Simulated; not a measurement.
# Sb: ab initio molecular dynamics

Method: DFT PBEsol, scalar-relativistic, plane waves, PAW.

## 1. The structure to begin with

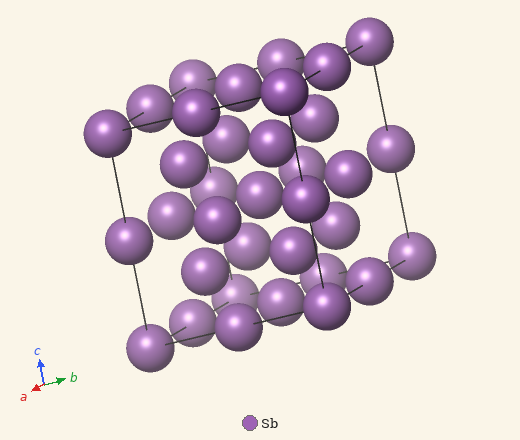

The starting structure, seen slightly off an axis (antimony purple). Atoms on the faces are drawn again on the opposite ones.

Coordinates:

```xyz
16
Lattice="-6.3200 6.3200 0.0000 -6.3200 0.0000 6.3200 0.0000 6.3200 6.3200" Properties=species:S:1:pos:R:3 pbc="T T T"
Sb   -9.4800    6.3200    6.3200
Sb   -9.4800    9.4800    9.4800
Sb   -6.3200    3.1600    3.1600
Sb   -6.3200    3.1600    6.3200
Sb   -6.3200    6.3200    3.1600
Sb   -6.3200    6.3200    6.3200
Sb   -6.3200    6.3200    9.4800
Sb   -6.3200    9.4800    6.3200
Sb   -3.1600    0.0000    3.1600
Sb   -3.1600    3.1600    0.0000
Sb   -3.1600    3.1600    3.1600
Sb   -3.1600    3.1600    6.3200
Sb   -3.1600    6.3200    3.1600
Sb   -3.1600    6.3200    6.3200
Sb    0.0000    0.0000    0.0000
Sb    0.0000    3.1600    3.1600
```

No relaxation comes first: the listed cell is the starting point.

## 2. The perfect supercell on the trajectory's mesh

Contents of input.yaml:

```yaml
crystal:
  lattice:
    - [-6.32, 6.32, 0.0]
    - [-6.32, 0.0, 6.32]
    - [0.0, 6.32, 6.32]
  atoms:
    - { symbol: Sb, position: [0.75, 0.75, 0.25] }
    - { symbol: Sb, position: [0.75, 0.75, 0.75] }
    - { symbol: Sb, position: [0.5, 0.5, 0.0] }
    - { symbol: Sb, position: [0.25, 0.75, 0.25] }
    - { symbol: Sb, position: [0.75, 0.25, 0.25] }
    - { symbol: Sb, position: [0.5, 0.5, 0.5] }
    - { symbol: Sb, position: [0.25, 0.75, 0.75] }
    - { symbol: Sb, position: [0.75, 0.25, 0.75] }
    - { symbol: Sb, position: [0.0, 0.5, 0.0] }
    - { symbol: Sb, position: [0.5, 0.0, 0.0] }
    - { symbol: Sb, position: [0.25, 0.25, 0.25] }
    - { symbol: Sb, position: [0.0, 0.5, 0.5] }
    - { symbol: Sb, position: [0.5, 0.0, 0.5] }
    - { symbol: Sb, position: [0.25, 0.25, 0.75] }
    - { symbol: Sb, position: [0.0, 0.0, 0.0] }
    - { symbol: Sb, position: [0.0, 0.0, 0.5] }
  symmetry: { detect: false }
basis:
  ecutwfc: 420
kpoints:
  mp_grid: { grid: [2, 2, 2], shift: [0.5, 0.5, 0.5] }
hamiltonian:
  xc: pbesol
scf:
  occupations: { method: gaussian, width: 0.1 }
output:
  forces: true
  stress: true
  eigenvalues: true
```

Started as:

```sh
> dft run input.yaml --threads 4 --pin off --max-ram 5120MiB --backend cpu --events-out ev --progress --plain --runs-dir out
```

Q: Estimate wall time and peak memory on 4 threads of an x86-64 CPU, shared host.

About 3.5 s, with a peak of 1.5 GiB.
